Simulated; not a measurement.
# Electron bands of Cu₂O

Cuprite (Cu₂O) in the cubic space group Pn3̄m, a = 4.260 Å. These bands were computed with PBE (a plane-wave cutoff of 420 eV and 5 × 5 × 5 k-points). Dots are the computed points. Zero is the top of the valence band.

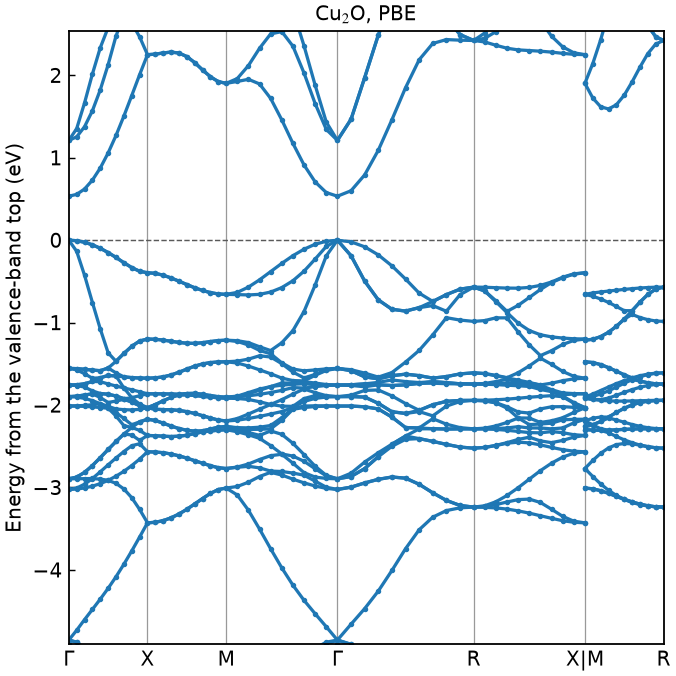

Both band edges lie at Γ on this path. The smallest gap on the path, 0.53 eV, is a vertical one to within 0.01 eV. Gaps from PBE tend to fall short of measured ones, often by a third or more.

Run time: 26 s on 4 threads of Arm Neoverse V1, shared host (SCF, optical response and bands, PBE, Cu2O, 6 atoms, k-mesh 5×5×5, cutoff 420 eV, dense mesh 6×6×6).
